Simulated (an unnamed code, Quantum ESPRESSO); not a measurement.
## KBr (Pm-3m): faulty phonon inputs

Wanted: the program's answer to mistakes in the inputs for KBr (Pm-3m).

Program: Quantum ESPRESSO 7.5. Level of theory: DFT LDA, scalar-relativistic, plane waves, JTH PAW pseudopotentials. Results are calculated unless marked as measured.

## Step 1: The starting structure

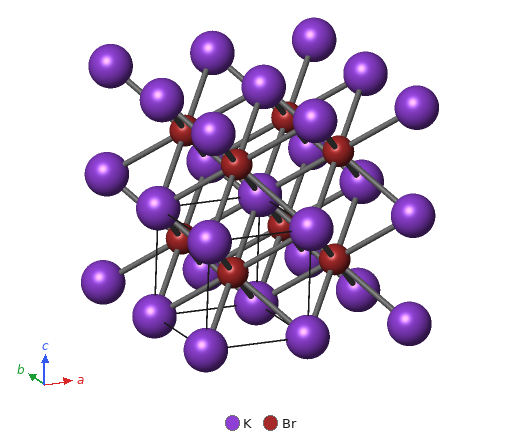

The starting structure, seen slightly off an axis (potassium purple, bromine red). 2×2×2 cells are drawn. Some periodic images of atoms are drawn too.

## Step 2: Ground state

The response is built on this ground state, so it is converged far tighter than an energy would need. With a gap, occupations are fixed, which also allows the response to an electric field.

scf.in

```
&CONTROL
  calculation = 'scf'
  prefix      = 'x'
  outdir      = './tmp'
  pseudo_dir  = './pseudo'
  tprnfor     = .true.
  tstress     = .true.
/
&SYSTEM
  ibrav       = 0
  nat         = 2
  ntyp        = 2
  ecutwfc     = 40.0
  ecutrho     = 200.0
  occupations = 'fixed'
  nbnd        = 10
/
&ELECTRONS
  conv_thr         = 1.0d-12
  mixing_beta      = 0.7
  electron_maxstep = 100
/
ATOMIC_SPECIES
 K      39.0983  K.upf
 Br     79.9040  Br.upf
CELL_PARAMETERS angstrom
     3.832695649    0.000000000    0.000000000
     0.000000000    3.832695649    0.000000000
     0.000000000    0.000000000    3.832695649
ATOMIC_POSITIONS crystal
 K      0.000000000   0.000000000   0.000000000
 Br     0.500000000   0.500000000   0.500000000
K_POINTS automatic
 6 6 6 0 0 0
```

On the command line:

```sh
OMP_NUM_THREADS=1 mpirun -n 2 pw.x -nk 2 -in scf.in > scf.out
```

Output:

```text
[banners, grids, parts of the stress and lines that vanish by symmetry left out]
Program PWSCF v.7.5
     file K.upf: wavefunction(s)  3S 4S 3P 4P 0D renormalized
     file Br.upf: wavefunction(s)  4S 0S 4P 0P renormalized
[...]
kinetic-energy cutoff     =      40.0000  Ry
     charge density cutoff     =     200.0000  Ry
     scf convergence threshold =      1.0E-12
[...]
Exchange-correlation= SLA PW NOGX NOGC
                           (   1   4   0   0   0   0   0)
[...]
48 Sym. Ops., with inversion, found
[...]
number of k points=    20
[...]
End of self-consistent calculation
[...]
highest occupied, lowest unoccupied level (ev):     3.4311    7.4414
!    total energy              =    -307.81711732 Ry
[...]
convergence has been achieved in  20 iterations
[...]
atom    1 type  1   force =     0.00000000    0.00000000    0.00000000
     atom    2 type  2   force =     0.00000000    0.00000000    0.00000000
     Total force =     0.000000     Total SCF correction =     0.000000
[...]
total   stress  (Ry/bohr**3)                   (kbar)     P=        0.10
[...]
XML data file, charge density, pseudopotentials, collected wavefunctions

   JOB DONE.
```

The job ended after 6.9 s (2 MPI ranks of Intel Xeon Platinum 8488C (Sapphire Rapids), shared host).

Numbers from this step:

| Property | Result |
| --- | --- |
| volume per atom | 28.15 Å³ |
| pressure | 0.01 GPa |
| gap on the k-mesh | 4.010 eV |

The cell stands at 0.01 GPa, close enough for phonons.

## Step 3: Linear response on the mesh

Linear response treats each wavevector in the unit cell, with no supercell; the 2×2×2 mesh fixes the range of the force constants to be had.

ph.in

```
phonons
&INPUTPH
  prefix = 'x'
  outdir = './tmp'
  fildyn = 'x.dyn'
  tr2_ph = 1.0d-18
  epsil  = .true.
  ldisp  = .true.
  nq1    = 2
  nq2    = 2
  nq3    = 2
/
```

On the command line:

```sh
OMP_NUM_THREADS=1 mpirun -n 2 ph.x -nk 2 -in ph.in > ph.out
```

Output:

```text
[banners, grids, parts of the stress and lines that vanish by symmetry left out]
[banner, memory and clock lines left out]
Program PHONON v.7.5

     ./tmp/x.save/

     file K.upf: wavefunction(s)  3S 4S 3P 4P 0D renormalized
     file Br.upf: wavefunction(s)  4S 0S 4P 0P renormalized

     IMPORTANT: XC functional enforced from input :
     Exchange-correlation= PW
                           (   1   4   0   0   0   0   0)
     Any further DFT definition will be discarded
     Please, verify this is what you really want

     G-vector sticks info

     Check: negative core charge=   -0.000017

     negative rho (up, down):  4.301E-05 0.000E+00
     Reading collected, re-writing distributed wavefunctions in ./tmp/

     Dynamical matrices for ( 2, 2, 2)  uniform grid of q-points
     (   4 q-points):
       N         xq(1)         xq(2)         xq(3)
       1   0.000000000   0.000000000   0.000000000
       2   0.000000000   0.000000000  -0.500000000
[...]
Number and degeneracy of irreps per q-point
       N         xq(1)         xq(2)         xq(3)   N irreps
       1   0.000000000   0.000000000   0.000000000       2
        3   3
       2   0.000000000   0.000000000  -0.500000000       4
[...]
3   0.000000000  -0.500000000  -0.500000000       4
[...]
4  -0.500000000  -0.500000000  -0.500000000       2
        3   3

     Calculation of q =    0.0000000   0.0000000   0.0000000

     phonons

     bravais-lattice index     =            0
     lattice parameter (alat)  =       7.2427  a.u.
     unit-cell volume          =     379.9353 (a.u.)^3
     number of atoms/cell      =            2
     number of atomic types    =            2
     kinetic-energy cut-off    =      40.0000  Ry
     charge density cut-off    =     200.0000  Ry
     convergence threshold     =      1.0E-18
     beta                      =       0.7000
     number of iterations used =            4
     Exchange-correlation= PW
                           (   1   4   0   0   0   0   0)

     celldm(1)=    7.24275  celldm(2)=    0.00000  celldm(3)=    0.00000
     celldm(4)=    0.00000  celldm(5)=    0.00000  celldm(6)=    0.00000

     crystal axes: (cart. coord. in units of alat)
               a(1) = (  1.0000  0.0000  0.0000 )
               a(2) = (  0.0000  1.0000  0.0000 )
               a(3) = (  0.0000  0.0000  1.0000 )

     reciprocal axes: (cart. coord. in units 2 pi/alat)
               b(1) = (  1.0000  0.0000  0.0000 )
               b(2) = (  0.0000  1.0000  0.0000 )
               b(3) = (  0.0000  0.0000  1.0000 )

     Atoms inside the unit cell:

     Cartesian axes

     site n.  atom      mass           positions (alat units)
        1  K      39.0983   tau(    1) = (    0.00000    0.00000    0.00000  )
        2  Br     79.9040   tau(    2) = (    0.50000    0.50000    0.50000  )

     Computing dynamical matrix for
                    q = (   0.0000000   0.0000000   0.0000000 )

     49 Sym.Ops. (with q -> -q+G )

     G cutoff =  265.7521  (  18037 G-vectors)     FFT grid: ( 36, 36, 36)
     G cutoff =  212.6017  (  13037 G-vectors)  smooth grid: ( 30, 30, 30)
     number of k points=    20

     PseudoPot. # 1 for K  read from file:
     ./pseudo/K.upf
     Pseudo is Projector augmented-wave + core cor, Zval =  9.0
     Shape of augmentation charge: SINC**2

     PseudoPot. # 2 for Br read from file:
     ./pseudo/Br.upf
     Pseudo is Projector augmented-wave + core cor, Zval =  7.0
     Shape of augmentation charge: BESSEL

     Mode symmetry, O_h (m-3m)  point group:

     Electric field:
     Dielectric constant
     Born effective charges in two ways

     Atomic displacements:
     There are    2 irreducible representations

     Representation     1      3 modes -  To be done

     Representation     2      3 modes -  To be done

     Alpha used in Ewald sum =   2.0000

     negative rho (up, down):  4.301E-05 0.000E+00

     Electric Fields Calculation

      thresh= 1.000E-02 alpha_mix =  0.700 |ddv_scf|^2 =  2.477E-07

      [... iterations left out ...]
      thresh= 5.036E-10 alpha_mix =  0.700 |ddv_scf|^2 =  3.015E-19

     End of electric fields calculation

          Dielectric constant in cartesian axis

          (       3.147080301       0.000000000       0.000000000 )
          (       0.000000000       3.147080301       0.000000000 )
          (       0.000000000       0.000000000       3.147080301 )

          Effective charges (d Force / dE) in cartesian axis without acoustic sum rule applied (asr)

           atom    1  K     Mean Z*:        1.19606
      Ex  (        1.19606        0.00000        0.00000 )
      Ey  (        0.00000        1.19606        0.00000 )
      Ez  (        0.00000        0.00000        1.19606 )
           atom    2  Br    Mean Z*:       -1.20316
      Ex  (       -1.20316        0.00000        0.00000 )
      Ey  (        0.00000       -1.20316        0.00000 )
      Ez  (        0.00000        0.00000       -1.20316 )

          Effective charges Sum: Mean:       -0.00710
             -0.00710        0.00000        0.00000
              0.00000       -0.00710        0.00000
              0.00000        0.00000       -0.00710

          Effective charges (d Force / dE) in cartesian axis with asr applied:
           atom    1  K     Mean Z*:        1.19961
      E*x (        1.19961        0.00000        0.00000 )
      E*y (        0.00000        1.19961        0.00000 )
      E*z (        0.00000        0.00000        1.19961 )
           atom    2  Br    Mean Z*:       -1.19961
      E*x (       -1.19961        0.00000        0.00000 )
      E*y (        0.00000       -1.19961        0.00000 )
      E*z (        0.00000        0.00000       -1.19961 )

     Representation #   1 modes #   1   2   3

     Self-consistent Calculation

[...]
[... iterations left out ...]
[...]
End of self-consistent calculation

     Convergence has been achieved

     Representation #   2 modes #   4   5   6

     Self-consistent Calculation

[...]
End of self-consistent calculation

     Convergence has been achieved

     Number of q in the star =    1
     List of q in the star:
[...]
Dielectric constant in cartesian axis

          (       3.147080301       0.000000000       0.000000000 )
          (       0.000000000       3.147080301       0.000000000 )
          (       0.000000000       0.000000000       3.147080301 )

          Effective charges (d Force / dE) in cartesian axis without acoustic sum rule applied (asr)

           atom    1  K     Mean Z*:        1.19606
      Ex  (        1.19606        0.00000        0.00000 )
      Ey  (        0.00000        1.19606        0.00000 )
      Ez  (        0.00000        0.00000        1.19606 )
           atom    2  Br    Mean Z*:       -1.20316
      Ex  (       -1.20316        0.00000        0.00000 )
      Ey  (        0.00000       -1.20316        0.00000 )
      Ez  (        0.00000        0.00000       -1.20316 )

          Effective charges Sum: Mean:       -0.00710
             -0.00710        0.00000        0.00000
              0.00000       -0.00710        0.00000
              0.00000        0.00000       -0.00710

          Effective charges (d Force / dE) in cartesian axis with asr applied:
           atom    1  K     Mean Z*:        1.19961
      E*x (        1.19961        0.00000        0.00000 )
      E*y (        0.00000        1.19961        0.00000 )
      E*z (        0.00000        0.00000        1.19961 )
           atom    2  Br    Mean Z*:       -1.19961
      E*x (       -1.19961        0.00000        0.00000 )
      E*y (        0.00000       -1.19961        0.00000 )
      E*z (        0.00000        0.00000       -1.19961 )

          Effective charges (d P / du) in cartesian axis

           atom      1K
      Px  (        1.19606        0.00000        0.00000 )
      Py  (        0.00000        1.19606        0.00000 )
      Pz  (        0.00000        0.00000        1.19606 )
           atom      2Br
      Px  (       -1.20316        0.00000        0.00000 )
      Py  (        0.00000       -1.20316        0.00000 )
      Pz  (        0.00000        0.00000       -1.20316 )

     Diagonalizing the dynamical matrix

     q = (    0.000000000   0.000000000   0.000000000 )

 **************************************************************************
     freq (    1) =       0.053830 [THz] =       1.795566 [cm-1]
     freq (    2) =       0.053830 [THz] =       1.795566 [cm-1]
     freq (    3) =       0.053830 [THz] =       1.795566 [cm-1]
     freq (    4) =       3.185944 [THz] =     106.271643 [cm-1]
     freq (    5) =       3.185944 [THz] =     106.271643 [cm-1]
     freq (    6) =       3.185944 [THz] =     106.271643 [cm-1]
 **************************************************************************

     Mode symmetry, O_h (m-3m)  point group:

     freq (   1-   3) =          1.8  [cm-1]   --> T_1u G_15  G_4- I
     freq (   4-   6) =        106.3  [cm-1]   --> T_1u G_15  G_4- I

     Calculation of q =    0.0000000   0.0000000  -0.5000000
     [... set-up and bands at k+q left out ...]

     Mode symmetry, D_4h(4/mmm) point group:

     Atomic displacements:
     There are    4 irreducible representations

[...]
Message from routine init_vloc:
     Interpolation table for Vloc re-allocated

     Alpha used in Ewald sum =   2.0000

     negative rho (up, down):  4.301E-05 0.000E+00

     Representation #   1 mode #   1

[...]
Convergence has been achieved

     Representation #   2 modes #   2   3

[...]
Convergence has been achieved

     Representation #   3 mode #   4

[...]
Convergence has been achieved

     Representation #   4 modes #   5   6

[...]
Convergence has been achieved

     Number of q in the star =    3
     List of q in the star:
[...]
Diagonalizing the dynamical matrix

     q = (    0.000000000   0.000000000  -0.500000000 )

[...]
freq (    1) =       1.732547 [THz] =      57.791544 [cm-1]
     freq (    2) =       1.732547 [THz] =      57.791544 [cm-1]
     freq (    3) =       2.443861 [THz] =      81.518439 [cm-1]
     freq (    4) =       2.443861 [THz] =      81.518439 [cm-1]
     freq (    5) =       3.314493 [THz] =     110.559580 [cm-1]
     freq (    6) =       4.706907 [THz] =     157.005515 [cm-1]
[...]
Mode symmetry, D_4h(4/mmm) point group:

     freq (   1-   2) =         57.8  [cm-1]   --> E_g  X_5  M_5
     freq (   3-   4) =         81.5  [cm-1]   --> E_u  X_5' M_5'
     freq (   5-   5) =        110.6  [cm-1]   --> A_1g X_1  M_1
     freq (   6-   6) =        157.0  [cm-1]   --> A_2u X_4' M_4'

     Calculation of q =    0.0000000  -0.5000000  -0.5000000
     [... set-up and bands at k+q left out ...]

     Mode symmetry, D_4h(4/mmm) point group:

     Atomic displacements:
     There are    4 irreducible representations

[...]
Alpha used in Ewald sum =   2.0000

     negative rho (up, down):  4.301E-05 0.000E+00

     Representation #   1 mode #   1

[...]
Convergence has been achieved

     Representation #   2 mode #   2

[...]
Convergence has been achieved

     Representation #   3 modes #   3   4

[...]
Convergence has been achieved

     Representation #   4 modes #   5   6

[...]
Convergence has been achieved

     Number of q in the star =    3
     List of q in the star:
[...]
3  -0.500000000   0.000000000  -0.500000000

     Diagonalizing the dynamical matrix

     q = (    0.000000000  -0.500000000  -0.500000000 )

[...]
freq (    1) =       1.479325 [THz] =      49.344957 [cm-1]
     freq (    2) =       2.286091 [THz] =      76.255777 [cm-1]
     freq (    3) =       2.564361 [THz] =      85.537887 [cm-1]
     freq (    4) =       2.564361 [THz] =      85.537887 [cm-1]
     freq (    5) =       3.906277 [THz] =     130.299385 [cm-1]
     freq (    6) =       3.906277 [THz] =     130.299385 [cm-1]
[...]
Mode symmetry, D_4h(4/mmm) point group:

     freq (   1-   1) =         49.3  [cm-1]   --> B_1u X_2' M_2'
     freq (   2-   2) =         76.3  [cm-1]   --> A_2u X_4' M_4'
     freq (   3-   4) =         85.5  [cm-1]   --> E_u  X_5' M_5'
     freq (   5-   6) =        130.3  [cm-1]   --> E_u  X_5' M_5'

     Calculation of q =   -0.5000000  -0.5000000  -0.5000000
     [... set-up and bands at k+q left out ...]

     Mode symmetry, O_h (m-3m)  point group:

     Atomic displacements:
     There are    2 irreducible representations

     Representation     1      3 modes -  To be done

     Representation     2      3 modes -  To be done

     Alpha used in Ewald sum =   2.0000

     negative rho (up, down):  4.301E-05 0.000E+00

     Representation #   1 modes #   1   2   3

     Self-consistent Calculation

[...]
[... iterations left out ...]
[...]
End of self-consistent calculation

     Convergence has been achieved

     Representation #   2 modes #   4   5   6

     Self-consistent Calculation

      thresh= 1.000E-02 alpha_mix =  0.700 |ddv_scf|^2 =  2.082E-06

      [... iterations left out ...]
      thresh= 2.600E-10 alpha_mix =  0.700 |ddv_scf|^2 =  7.672E-21

     End of self-consistent calculation

     Convergence has been achieved

     Number of q in the star =    1
     List of q in the star:
          1  -0.500000000  -0.500000000  -0.500000000

     Diagonalizing the dynamical matrix

     q = (   -0.500000000  -0.500000000  -0.500000000 )

 **************************************************************************
     freq (    1) =       2.892519 [THz] =      96.484037 [cm-1]
     freq (    2) =       2.892519 [THz] =      96.484037 [cm-1]
     freq (    3) =       2.892519 [THz] =      96.484037 [cm-1]
     freq (    4) =       3.528249 [THz] =     117.689712 [cm-1]
     freq (    5) =       3.528249 [THz] =     117.689712 [cm-1]
     freq (    6) =       3.528249 [THz] =     117.689712 [cm-1]
 **************************************************************************

     Mode symmetry, O_h (m-3m)  point group:

     freq (   1-   3) =         96.5  [cm-1]   --> T_2g G_25' G_5+
     freq (   4-   6) =        117.7  [cm-1]   --> T_1u G_15  G_4-
```

Run time: 5 min. Hardware: 2 MPI ranks; 6.5 min of CPU time.

Numbers from this step:

```yaml
miss_of_the_charge_sum_rule: 0.007100 e
largest_acoustic_frequency_at_the_zone_centre_before_the_sum_rule: 1.8 cm⁻¹
highest_optical_zone_centre_mode_no_lo_to_term: 106.3 cm⁻¹
lowest_optical_zone_centre_mode: 106.3 cm⁻¹
mean_high_frequency_dielectric_constant: 3.147
largest_born_charge_in_size_third_of_the_trace: 1.203 e
lowest_mode_on_the_q_mesh_acoustic_ones_at_the_zone_centre_apart: 49.34 cm⁻¹
```

[end of part 1 of 2]

[Host names and launcher messages were left out of these logs when they were recorded.]

[Logs are printed without paths, hosts, clocks, repeated set-up lines and the standing remarks that a program may print on its own settings, such as how far it seeks lower states.]

[Hosts, paths, dates, database ids (printed as entryN), source tags and the programs' standing remarks are cut or masked in the printed files.]
